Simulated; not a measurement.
# Charge states of Mg_i in MgAl₂C₂

A Mg interstitial, placed in a void with 7 neighbours (Mg_i) in MgAl₂C₂ (P3̄m1), in a supercell of 90 atoms, by r²SCAN, at geometries from PBEsol. Formation energies are given with chemical potentials of the pure elements. For Mg this is the Mg-rich limit, where the defect costs the least; other conditions shift all charge states alike. The solid line is the lowest formation energy, dotted lines continue each charge state, and the slope is the charge.

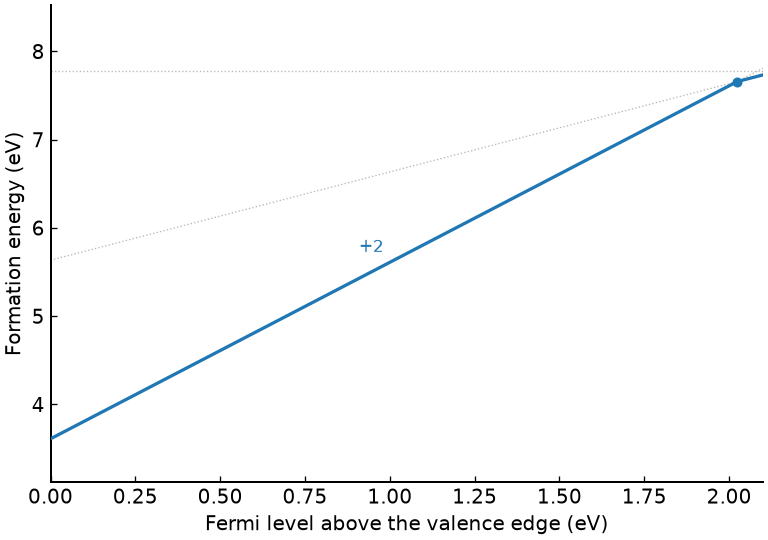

As the Fermi level rises through the gap, the lowest state goes +2 → +1. The transition level is ε(+2/+1) = 2.02 eV, counted from the valence edge. ε(+2/+1) lies so close to a band edge that a cell of 90 atoms can't tell it from a shallow level. ε(+1/0) lies less than 0.2 eV outside the gap, too little to rule it out inside.

Charge states from +2 to −1 were run. In charge state −1 carriers would sit in a band of the host, so it is left out. Only this site was run; in some charge states another one may be lower. Charged states carry corrections for the periodic images and the potential's zero, of up to 0.76 eV. The gap is 2.10 eV in r²SCAN, as a rule still less than the measured one. The host's structure is taken as given; whether MgAl₂C₂ has it at room conditions isn't tested.

Unless a measurement is named, the values are calculated.

Measured cost of this study's runs, whether or not they are used above, all on 4 threads of Arm Neoverse V2, shared host:

| run | level | formula | atoms | charge | k-mesh | cutoff | wall time |
| --- | --- | --- | --- | --- | --- | --- | --- |
| SCF and fields at the nuclei | r2SCAN, spin-polarised | Mg19Al36C36 | 91 | -1 | 2×2×2 | 500 eV | 5.8 min |
| SCF | r2SCAN | Mg19Al36C36 | 91 | 0 | 2×2×2 | 500 eV | 2.2 min |
| SCF and fields at the nuclei | r2SCAN, spin-polarised | Mg19Al36C36 | 91 | +1 | 2×2×2 | 500 eV | 5.9 min |
| SCF | r2SCAN | Mg19Al36C36 | 91 | +2 | 2×2×2 | 500 eV | 2.3 min |
| SCF and fields at the nuclei | r2SCAN, spin-polarised | Mg19Al36C36 | 91 | 0 | 2×2×2 | 500 eV | 6.7 min |
| SCF and bands | r2SCAN | MgAl2C2 | 5 | 0 | 6×6×4 | 500 eV | 12 s |
| place-levels (post-processing) | r2SCAN | Mg19Al36C36 | 91 | 0 | – | – | 0.35 s |

Each time is that of one step. Some steps read the files of earlier runs, which need not all be listed here.
